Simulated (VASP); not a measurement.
# The crystal structure of Ni₃Si

Ni₃Si, cubic, space group Pm3̄m (No. 221), with a = 3.458 Å. This is the relaxed structure, by r²SCAN with rVV10 dispersion in VASP.

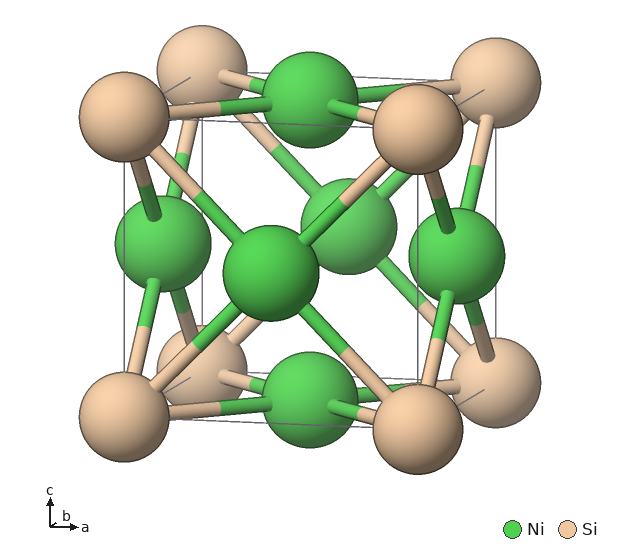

Thin lines mark the conventional cell.

Each Ni has four Si neighbours, 2.45 Å away, in a flat square. Each Si is bound to twelve Ni. Taken together, the bonds run through the whole crystal in three dimensions.

The conventional cell holds 1 formula unit in 41.3 Å³, which makes a density of 8.20 g/cm³. The structure is taken as given: this run doesn't tell whether it is the form that the compound takes at room conditions.

Cost of the run (VASP, cell relaxation, r2SCAN+rVV10, spin-polarised, SiNi3, 4 atoms, k-mesh 10×10×10, cutoff 450 eV): 2.5 min of wall time on 8 MPI ranks of Intel Xeon 6975P-C (Granite Rapids), shared host.
